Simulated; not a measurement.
# ZnO (P6_3/mmc): scan of the energy under strain

A script is to give a scan of the energy under strain; the system is ZnO (P6_3/mmc).

Program: the Python package of the program. Level of theory: DFT PBEsol, plane waves, PAW. These are calculated values, not measurements.

## (1) The system

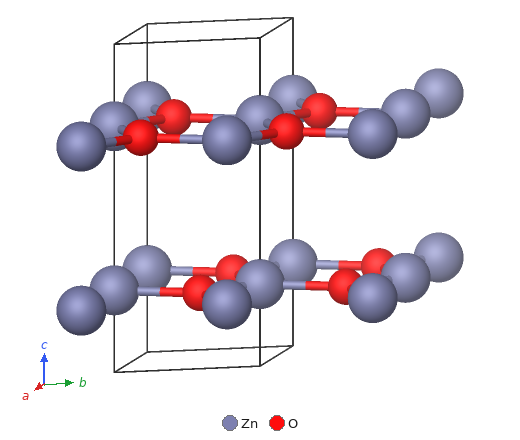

The starting structure, viewed slightly off an axis; zinc blue, oxygen red. 2×2×1 cells are drawn. Atoms on cell faces are repeated.

No structure file is read: the coordinates are typed or built in the script.

## (2) Script

Input file run_strain.py:

```python
import dft as az
import numpy as np
from tabulate import tabulate

params = {
    "functional": "PBEsol",
    "scf_tol": 1e-10,
    "filling": "fermi_dirac",
    "sigma": 0.02,
    "ecut": 520,
    "kgrid": (12, 12, 4),
}

VECTORS = np.array([
    [3.287967, 0.0, 0.0],
    [-1.643984, 2.847463, 0.0],
    [0.0, 0.0, 7.130441],
])
SITES = [
    ("Zn", (0.0, 0.0, 0.75)),
    ("Zn", (0.0, 0.0, 0.25)),
    ("O", (1 / 3, 2 / 3, 0.25)),
    ("O", (2 / 3, 1 / 3, 0.75)),
]


def on_lattice(cell):
    crystal = az.Crystal(lattice=az.Lattice.of(cell))
    for symbol, position in SITES:
        crystal = crystal.atom(symbol, position)
    return crystal

values = np.linspace(-0.02, 0.02, 7)
energies = []
for d in values:
    strain = np.diag([d, d, 0])
    cell = VECTORS @ (np.eye(3) + strain)
    base = (
        on_lattice(cell).calculation()
        .functional(params["functional"])
        .scf(tolerance=params["scf_tol"])
        .occupations(params["filling"], width=params["sigma"])
        .basis(params["ecut"])
        .kpoints(*params["kgrid"])
    )
    rep = base.run().report
    energies.append(rep["free_energy_ev"] / len(SITES))
    print(f"d = {d:+.4f}  F = {energies[-1]:.5f} eV/atom")
energies = np.array(energies)

print(tabulate(zip(values, 1000 * (energies - energies.min())), headers=["strain", "dE (meV/atom)"], floatfmt=".3f"))
curvature = 2 * np.polyfit(values, energies, 3)[1]
volume = abs(np.linalg.det(VECTORS)) / len(SITES)
print(f"d2E/dd2 over the volume: {curvature / volume * 160.21766:.1f} GPa")
```

## (3) What the engine is handed

The package turns the script's settings into the engine's input (first run):

```yaml
crystal:
  lattice:
    - [3.22220766, 0.0, 0.0]
    - [-1.61110432, 2.7905137399999997, 0.0]
    - [0.0, 0.0, 7.130441]
  atoms:
    - { symbol: Zn, position: [0.0, 0.0, 0.75] }
    - { symbol: Zn, position: [0.0, 0.0, 0.25] }
    - { symbol: O, position: [0.3333333333333333, 0.6666666666666666, 0.25] }
    - { symbol: O, position: [0.6666666666666666, 0.3333333333333333, 0.75] }
basis:
  ecutwfc: 520.0
kpoints:
  mp_grid:
    grid: [12, 12, 4]
hamiltonian:
  xc: pbesol
scf:
  convergence:
    dr2_threshold: 1.0e-10
  occupations:
    method: fermi_dirac
    width: 0.02
```

## (4) The run

Started as:

```
python run_strain.py
```

Log:

```text
DeckWarning: crystal.lattice misses the space group found at crystal.symmetry.tolerance 1.0e-5 in a digit that the deck types, which is why this is a warning: making the lattice exact moves one of its numbers by a whole unit of that number's last typed [...]
d = -0.0200  F = -1920.79251 eV/atom
d = -0.0133  F = -1920.79317 eV/atom
d = -0.0067  F = -1920.78985 eV/atom
d = +0.0000  F = -1920.78282 eV/atom
d = +0.0067  F = -1920.77232 eV/atom
d = +0.0133  F = -1920.75859 eV/atom
d = +0.0200  F = -1920.74185 eV/atom
  strain    dE (meV/atom)
--------  ---------------
  -0.020            0.658
  -0.013            0.000
  -0.007            3.316
   0.000           10.349
   0.007           20.850
   0.013           34.582
   0.020           51.320
d2E/dd2 over the volume: 750.8 GPa
```

(Warnings from the package without file and line, shortened, repeats left out.)

It took 52 s on 1 thread of Arm Neoverse V1, shared host; peak memory 0.45 GiB.

## (5) Inputs of later runs

The engine's inputs for some of the other runs:

Run 3, against run 1:

```diff
@@ -3,2 +3,2 @@
-    - [3.22220766, 0.0, 0.0]
-    - [-1.61110432, 2.7905137399999997, 0.0]
+    - [3.26604722, 0.0, 0.0]
+    - [-1.6330241066666664, 2.828479913333333, 0.0]
```

Run 4, against run 1:

```diff
@@ -3,2 +3,2 @@
-    - [3.22220766, 0.0, 0.0]
-    - [-1.61110432, 2.7905137399999997, 0.0]
+    - [3.287967, 0.0, 0.0]
+    - [-1.643984, 2.847463, 0.0]
```

Run 7, against run 1:

```diff
@@ -3,2 +3,2 @@
-    - [3.22220766, 0.0, 0.0]
-    - [-1.61110432, 2.7905137399999997, 0.0]
+    - [3.35372634, 0.0, 0.0]
+    - [-1.6768636799999999, 2.90441226, 0.0]
```

## (6) The engine's runs

One row for each of the 7 runs:

| run | strain | energy from run 2 (meV/atom) | SCF cycles | CPU time (s) |
| --- | --- | --- | --- | --- |
| 1 | -0.020 | 0.66 | 10 | 6.8 |
| 2 | -0.013 | 0.00 | 10 | 6.9 |
| 3 | -0.007 | 3.32 | 10 | 7.1 |
| 4 | 0.000 | 10.35 | 10 | 7.3 |
| 5 | 0.007 | 20.85 | 10 | 7.3 |
| 6 | 0.013 | 34.58 | 10 | 7.3 |
| 7 | 0.020 | 51.32 | 10 | 7.3 |

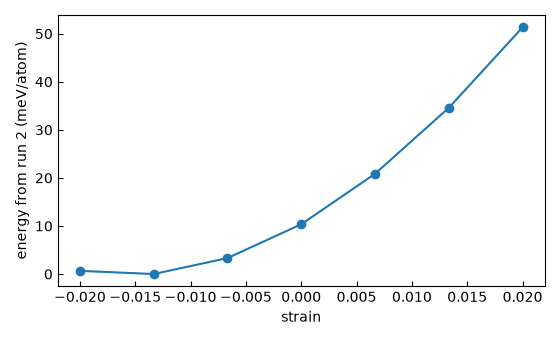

Energy against strain; lines join the points.

## (7) Summary of results

| quantity | value |
| --- | --- |
| curvature under the strain | 750.8 GPa |
| runs compared | 7 |
| range of energy | 51.32 meV/atom |
| lowest point, strain | -0.013 |

In words: Against the unstrained cell the energy per atom changes by -9.69 meV at one end of the scan and +40.97 meV at the other, and its second derivative over the volume is 750.8 GPa. Reading the output:
- The curvature belongs to this strain pattern and to the cell's stress; it equals a single elastic constant only for simple patterns.
- The structure comes from a database of computed cells and needn't be a stable or known phase.
- The ions keep their fractional positions (clamped ions).
